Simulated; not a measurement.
## Wannier-function calculation, with input and output: LaP

LaP (Fm-3m, 2 atoms in the cell), computed with maximally localised Wannier functions of PBE bands, plane waves, PAW, no spin polarisation.

The structure derives from an entry of the Crystallography Open Database. The geometry comes from this level: r2SCAN. It belongs to a series of runs on one base structure; here: metal d and anion p. Figures and captions count atoms from 1; the log counts them from 0 in places.

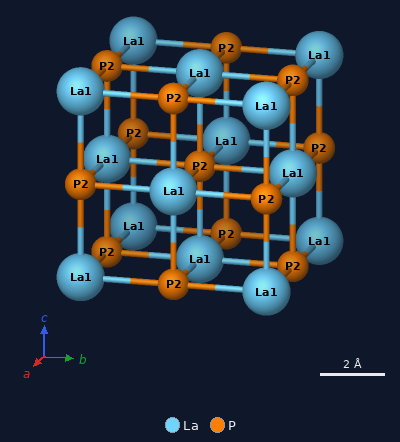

**Figure 1.** The structure (ball-and-stick view of the cell 4 times as large as that of the calculation, set on its symmetry axes, seen slightly off an axis; atoms are numbered from 1 in the order of the input). An atom can appear more than once, as a periodic image.

## Results in brief

```tsv
quantity	value
outcome	converged
space group (tolerance 0.01 Å)	Fm-3m (225)
electrons treated	16
free energy	−7008.9503 eV
total spread of the Wannier functions	35.754 Å²
Fermi energy	8.721 eV
band gap	none (metallic)
hardware	4 threads of Intel Xeon @ 2.90GHz (Ice Lake), 16 GiB of memory available, shared host
wall time	2.4 s (CPU time 7.8 s)
peak memory	0.49 GiB
```

## Input
```yaml
crystal:
  lattice:
    - [0.0, 3.0374387279, 3.0374387279]
    - [3.0374387279, 0.0, 3.0374387279]
    - [3.0374387279, 3.0374387279, 0.0]
  atoms:
    - { symbol: La, position: [0.0, 0.0, 0.0] }
    - { symbol: P, position: [0.5, 0.5, 0.5] }
kpoints:
  mp_grid: { grid: [6, 6, 6] }
  band_path:
    path:
      - [[0.0, 0.0, 0.0], [0.5, 6.710090295499e-35, 0.5], [0.625, 0.25, 0.625]]
      - [[0.375, 0.375, 0.75], [0.0, 0.0, 0.0], [0.5, 0.5, 0.5], [0.5, 0.25, 0.75], [0.5, 6.710090295499e-35, 0.5]]
    npoints: 10
hamiltonian:
  xc: pbe
scf:
  occupations: { method: fermi_dirac, width: 0.02 }
  n_extra_bands: 6
output:
  forces: false
  stress: false
  eigenvalues: true
  wannier:
    kmesh: [6, 6, 6]
    projections: [{ species: La, l: d, shell: 5 }, { species: P, l: p, shell: 3 }]
    minimise: true
    write_hr: true
    conv_tol: 1.0e-08
    max_iter: 3000
  write_density: true
  write_potential: true
  elf: true
  volumetric_format: npy
```

## File wannier.win
```
! dft wannier90 interface
! projections by site (counted from 0) and shell: 0 5D, 1 3P
! states of the run's bands (counted from 1): combinations of 6-23
! their least projectability: 0.2972
num_bands = 8
num_wann  = 8
num_iter  = 2000
conv_tol = 1e-8
conv_window = 5
guiding_centres = true
write_hr = true

begin unit_cell_cart
Ang
                      0.0             3.0374387279             3.0374387279
             3.0374387279                      0.0             3.0374387279
             3.0374387279             3.0374387279                      0.0
end unit_cell_cart

begin atoms_frac
La                       0.0                      0.0                      0.0
P                        0.5                      0.5                      0.5
end atoms_frac

mp_grid = 6 6 6
```

Launched with:
```bash
dft run input.yaml --threads 4 --pin off --max-ram 3686MiB --backend cpu --events-out ev --progress --plain --runs-dir out
```

## What the program printed
```
La: projections on atomic orbitals take those of the free atom [Kr 4d10] 4f0 5s2 5p6 5d1 6s2, of charge +0.00 (hamiltonian.pseudopotentials.projection_atoms); the dataset's partial waves leave at most 1.9e-5 of an orbital's norm unspanned inside its sphere
scf.n_extra_bands = 6 over 8 filled bands (N_el = 16.0): the run solves 14 bands
Engine: dft, x86_64-unknown-linux-gnu
Pseudopotentials: kind: paw
Pseudopotential: La, paw, valence charge 11, recommended cutoff 420 eV (normal), La.paw
Pseudopotential: P, paw, valence charge 5, recommended cutoff 420 eV (normal), P.paw
Functional definition: PBE
  parameter kappa = 0.804
  parameter beta = 0.06672455060314922
  exchange = pbe_x(kappa = kappa, mu = beta*pi^2/3)
  correlation = pbe_c(beta = beta)
Crystal: 2 atoms, lattice volume = 56.047 Å³
Basis set: ecut = 420 eV, 1067 PW (Γ)
Bands: 14, of which v1, the nominal top of the filled ones, is band 8 counted from 1 (7 counted from 0)
Symmetry: 48 space group operations
Space group: Fm-3m (ITA 225), of the structure as read, at distance tolerance 3.8e-5 Å
k-points: 16 of 216
Non-local potential: La, projectors of the file, l = 0: 3, l = 1: 2, l = 2: 2, l = 3: 3
Non-local potential: P, projectors of the file, l = 0: 2, l = 1: 2, l = 2: 2
PAW form: soft (Blöchl's): semilocal exchange-correlation on the pseudo side does not see the compensation charge
PAW one-centre angular grid: La, 590 points (default); XC on 64 Gauss nodes
PAW one-centre angular grid: P, 110 points (default); XC on 64 Gauss nodes
Initial density: superposition of atomic densities (neutral atoms: chi_scale 0, normalization atom), corrected by the library's trained network
Initial wavefunctions: pseudopotential atomic-orbital guess
Functional: x = pbe(κ = 0.804, μ = 0.2195149727645171), c = pbe(β = 0.06672455060314922)
SCF iter   1: F=—  HF=-7008.951130 eV  |F-HF|=—  |Δ(HF+E_count)|=         —  Δρ=8.88e-4  dr2=8.86e-4  ethr=1.77e-3  ⟨swp⟩=5.9  Hψ=1186  notcnv=0
preconditioner: auto → none  [insulator: Δε(μ)=0.099 eV  Ē_g=11.054 eV  σ=0.020 eV  W_gap=0.85  n_scr=14 (ndim 8)  ℏωp=18.6 eV  f_vac=0.000  D(μ)=0.20/eV (n_scr^D=0)  ε∞_Penn≈3.8]
SCF iter   2: F=—  HF=-7008.950354 eV  |F-HF|=—  |Δ(HF+E_count)|=   7.76e-4  Δρ=5.20e-4  dr2=2.61e-4  ethr=5.54e-6  ⟨swp⟩=3.0  Hψ=599  notcnv=0  defer=19
SCF iter   3: F=—  HF=-7008.950300 eV  |F-HF|=—  |Δ(HF+E_count)|=   5.39e-5  Δρ=2.14e-4  dr2=7.14e-6  ethr=1.63e-6  ⟨swp⟩=2.1  Hψ=350  notcnv=0  defer=19
SCF iter   4: F=—  HF=-7008.950322 eV  |F-HF|=—  |Δ(HF+E_count)|=   2.19e-5  Δρ=7.31e-5  dr2=1.07e-6  ethr=4.46e-8  ⟨swp⟩=2.6  Hψ=346  notcnv=0  defer=19
SCF iter   5: F=—  HF=-7008.950326 eV  |F-HF|=—  |Δ(HF+E_count)|=   3.41e-6  Δρ=1.77e-5  dr2=1.18e-7  ethr=6.71e-9  ⟨swp⟩=2.0  Hψ=316  notcnv=0  defer=19
SCF iter   6: F=-7008.950326 eV  HF=-7008.950326 eV  |F-HF|=1.10e-8  |Δ(HF+E_count)|=   2.63e-8  Δρ=9.14e-6  dr2=2.90e-8  ethr=6.25e-10  ⟨swp⟩=5.3  Hψ=761  notcnv=0
SCF 1 converged in 6 iterations: F = -7008.950326 eV  dr2 = 2.90e-8
  greatest PAW one-centre occupation: 0.972 electrons in one spin orbital (limit 2), on the La atom at site 0 (counted from 0), in its partial waves of l = 0
NSCF: frozen V_eff on 62 k-points
NSCF: frozen V_eff on 19 k-points
the Wannier pass solved 19 of the 216 points of its mesh, and has the states at the others by symmetry: states obtained by the crystal's operations at points that were solved too leave a residual of 2.89e-13 eV (read by the count's bands and the next), within 4.17e-6 eV
NSCF: frozen V_eff on 19 k-points
the Wannier pass solved 19 of the 216 points of its mesh, and has the states at the others by symmetry: states obtained by the crystal's operations at points that were solved too leave a residual of 3.22e-13 eV (read by the count's bands and the next), within 4.17e-6 eV
NSCF: frozen V_eff on 19 k-points
the Wannier pass solved 19 of the 216 points of its mesh, and has the states at the others by symmetry: states obtained by the crystal's operations at points that were solved too leave a residual of 2.42e-13 eV (read by the count's bands and the next), within 4.17e-6 eV
SCF converged after 6 iterations
Free energy (F): -7008.950326 eV
Harris-Foulkes:  -7008.950326 eV  (|F-HF|=1.10e-8)
Internal energy: -7008.950060 eV  (E = F + TS)
E sigma→0 (E₀):  -7008.950193 eV
Entropy (-TS):   -0.000265 eV (-0.133 meV/atom)
Fermi energy:    8.721025 eV
--- Per-component energies (eV) ---
  E_band       = -42.550229
  E_kinetic    = 260.511677
  E_local      = -400.872300  (includes V_loc(G=0)·N_el)
  E_nonlocal   = 129.734981
  E_hartree    = 123.867117
  E_xc         = -200.719180
  E_vxc        = -208.097641  (∫ρ·V_xc dr)
  E_paw        = -5986.056690  (= ΣΔE_a)
  E_vpaw       = -71.563184  (= ΣTr[D̂ρ^β])
  E_aug_tail   = 0.000003  (compensation charges beyond the density's cutoff)
  E_ewald      = -935.415668
  E_smearing   = -0.000265  (= −TS)
  E_closure    = -0.000000  (closes the sum)
  Σ components = -7008.950326   (vs F -7008.950326, Δ=0.00e0)
--- Band table (eV; the first three rows and the last of 16) ---
  k-point 0: bands = ["-23.1509", "-6.6726", "-6.6726", "-6.6726", "-0.4229", "8.7748", "8.7748", "8.7748", "10.4922", "10.4922", "10.4922", "11.2280", "11.3072", "11.3072"]
  k-point 1: bands = ["-23.1403", "-6.8437", "-6.6844", "-6.6844", "-0.0915", "7.7417", "8.1422", "8.1422", "10.4876", "10.8086", "10.8086", "11.4942", "11.5175", "11.5175"]
  k-point 2: bands = ["-23.1189", "-7.1534", "-6.7078", "-6.7078", "0.5960", "6.3230", "7.3631", "7.3631", "10.7890", "11.2479", "11.2479", "11.5941", "11.5941", "11.6603"]
  k-point 15: bands = ["-23.0947", "-7.0599", "-6.9228", "-6.8887", "0.2278", "7.3810", "7.6994", "7.8253", "10.1130", "11.2893", "11.5187", "11.5610", "11.5868", "11.6650"]
Wannier search: line search 1 of at most 3000: gauge-dependent spread (as the search counts it) 1.8152501 Å², largest recent change 6.3e-1 Å² and fall left 1.2e-3 Å² against conv_tol 1.0e-8 Å², 0 stops escaped
```

## File rho_z.tsv
```
# z_ang	rho[e/angstrom^3]
# format = dft-planar-average/11
# lattice	0.000000000	3.037438728	3.037438728
# lattice	3.037438728	0.000000000	3.037438728
# lattice	3.037438728	3.037438728	0.000000000
# sites	2
# site	57	0.000000000	0.000000000	0.000000000
# site	15	3.037438728	3.037438728	3.037438728
0.000000	3.922205e-1
0.143186	3.899648e-1
0.286372	3.831987e-1
0.429559	3.713878e-1
0.572745	3.530756e-1
0.715931	3.274228e-1
0.859117	2.967965e-1
1.002304	2.671497e-1
1.145490	2.447844e-1
1.288676	2.322632e-1
1.431862	2.272695e-1
1.575049	2.251790e-1
1.718235	2.227417e-1
1.861421	2.196204e-1
2.004607	2.170826e-1
2.147794	2.161429e-1
2.290980	2.170826e-1
2.434166	2.196204e-1
2.577352	2.227417e-1
2.720538	2.251790e-1
2.863725	2.272695e-1
3.006911	2.322632e-1
3.150097	2.447844e-1
3.293283	2.671497e-1
3.436470	2.967965e-1
3.579656	3.274228e-1
3.722842	3.530756e-1
3.866028	3.713878e-1
4.009215	3.831987e-1
4.152401	3.899648e-1
```

## File v_z.tsv
```
# z_ang	v_es[eV]	v_tot[eV]
# format = dft-planar-average/11
# xc	pbe
# density_cutoff_ev	1680
# datasets	La=:simpson_from_first_knot:soft	P=:simpson_from_first_knot:soft
# lattice	0.000000000	3.037438728	3.037438728
# lattice	3.037438728	0.000000000	3.037438728
# lattice	3.037438728	3.037438728	0.000000000
# sites	2
# site	57	0.000000000	0.000000000	0.000000000
# site	15	3.037438728	3.037438728	3.037438728
0.000000	9.135754e-1	-9.168108e0
0.143186	9.347833e-1	-9.140765e0
0.286372	1.071904e0	-8.990673e0
0.429559	1.472227e0	-8.564133e0
0.572745	2.227206e0	-7.748354e0
0.715931	3.317673e0	-6.552644e0
0.859117	4.590858e0	-5.137214e0
1.002304	5.792778e0	-3.784848e0
1.145490	6.612738e0	-2.833759e0
1.288676	6.811398e0	-2.526759e0
1.431862	6.441359e0	-2.823637e0
1.575049	5.732343e0	-3.523100e0
1.718235	4.940644e0	-4.374873e0
1.861421	4.271397e0	-5.146125e0
2.004607	3.840692e0	-5.671356e0
2.147794	3.694166e0	-5.856106e0
2.290980	3.840692e0	-5.671356e0
2.434166	4.271397e0	-5.146125e0
2.577352	4.940644e0	-4.374873e0
2.720538	5.732343e0	-3.523100e0
2.863725	6.441359e0	-2.823637e0
3.006911	6.811398e0	-2.526759e0
3.150097	6.612738e0	-2.833759e0
3.293283	5.792778e0	-3.784848e0
3.436470	4.590858e0	-5.137214e0
3.579656	3.317673e0	-6.552644e0
3.722842	2.227206e0	-7.748354e0
3.866028	1.472227e0	-8.564133e0
4.009215	1.071904e0	-8.990673e0
4.152401	9.347833e-1	-9.140765e0
```

## File wannier.spreads.toml
```
omega_i_ang2 = 33.96205861459029
omega_d_ang2 = 0.00000000000000000000000002010300777721596
omega_od_ang2 = 1.7923503713232167
omega_total_ang2 = 35.75440898591351
least_projectability = 0.2972033299390769
b_vectors_match_mmn = true
n_iter = 30
converged = true
rejected_fitted_steps = 0

[[wannier]]
r = [3.037438727899989, 3.037438727899989, 3.0374387278999886]
spread = 2.985792983251354

[[wannier]]
r = [3.037438727899988, 3.0374387278999886, 3.0374387278999886]
spread = 2.9857933433366526

[[wannier]]
r = [3.0374387278999886, 3.0374387278999895, 3.0374387278999886]
spread = 2.9858648207060483

[[wannier]]
r = [0.000000000000007791307950175965, 0.000000000000004327599859376388, -0.0000000000000048221214085630505]
spread = 5.183173020485712

[[wannier]]
r = [-0.000000000000007851113734871853, -0.000000000000003581176228177912, -0.0000000000000017525251452288057]
spread = 5.183525151262964

[[wannier]]
r = [0.000000000000004709814146502129, -0.000000000000004215048880392089, 0.0000000000000041255439920342716]
spread = 5.183525716587934

[[wannier]]
r = [-0.00000000000000027911736899106664, -0.0000000000000015243401172017325, -0.0000000000000011216399155511375]
spread = 5.6231607960678085

[[wannier]]
r = [0.0000000000000031138919454763003, 0.0000000000000034420202929828746, 0.0000000000000014729533499868335]
spread = 5.623573154215884

[[curvature_check]]
after_line_search = 9
omega_tilde_before_ang2 = 1.8135013391099666
krylov_steps = 39
lowest_ritz_value_ang2 = -0.047703957910923266
residual_ang2 = 1.4301206408065306e-10
settled = true
first_negative_step = 4
curvature_along_ang2 = -0.047699207774621735
angle_rad = 1.087062828438112
omega_tilde_after_ang2 = 1.793154147156428
outcome = "escaped"

[[curvature_check]]
after_line_search = 30
omega_tilde_before_ang2 = 1.7923503713232167
krylov_steps = 35
lowest_ritz_value_ang2 = 1.757108669643127e-5
residual_ang2 = 1.4536207105796543e-13
settled = true
outcome = "no-negative-curvature"
```

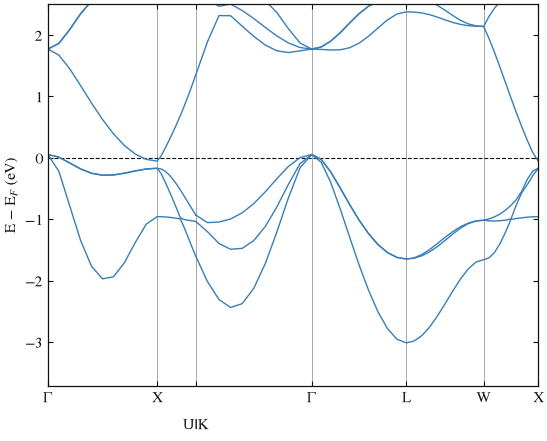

**Figure 2.** Band structure along Γ–X–U|K–Γ–L–W–X, with energies from the Fermi level. Bands cross the Fermi level: a metal at this level of theory.

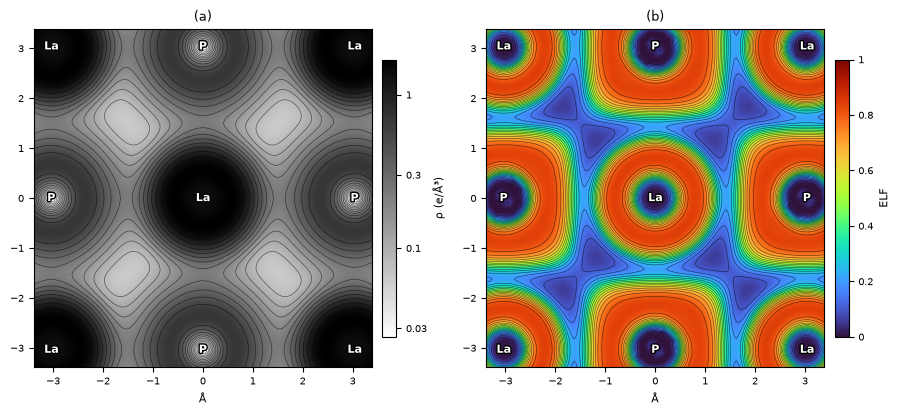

**Figure 3.** (a) valence electron density; (b) ELF on the (010) plane of the conventional cell. The section cuts through La and P sites. La–P (3.04 Å): ρ is about 0.23 e/Å³ halfway; the ELF peaks at about 0.85 in the valence shell of P, 0.9 Å from its nucleus, and drops to about 0.20 between the two atoms. Away from the nuclei the density in this plane falls to 0.06 e/Å³ at its lowest. The strong features right at La lie inside the PAW spheres (semicore, d or f shells) and say nothing about bonding. Core electrons are frozen (PAW), so the fields are smoothed inside the atomic spheres.

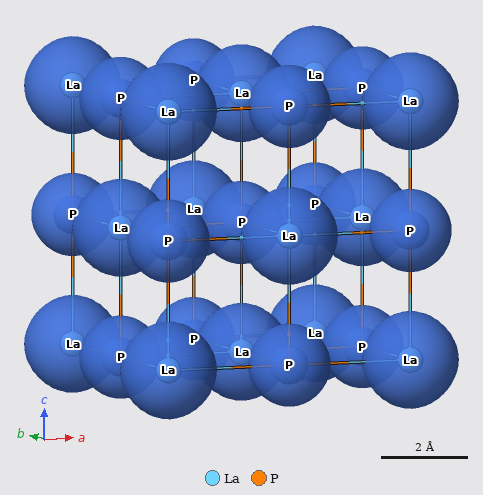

**Figure 4.** Isosurface of the valence electron density at 0.5 e/Å³ (blue), seen slightly off an axis. Sticks mark near contacts. The outline is the cell set on symmetry axes. At this value the density breaks into separate islands; it holds about 55 % of the electrons treated as valence (semicore included). It is pinched off along the La–P (3.04 Å) contacts. On the grid the lowest density along these lines, outside the cores, is 0.23 e/Å³ (La–P, 3.04 Å).
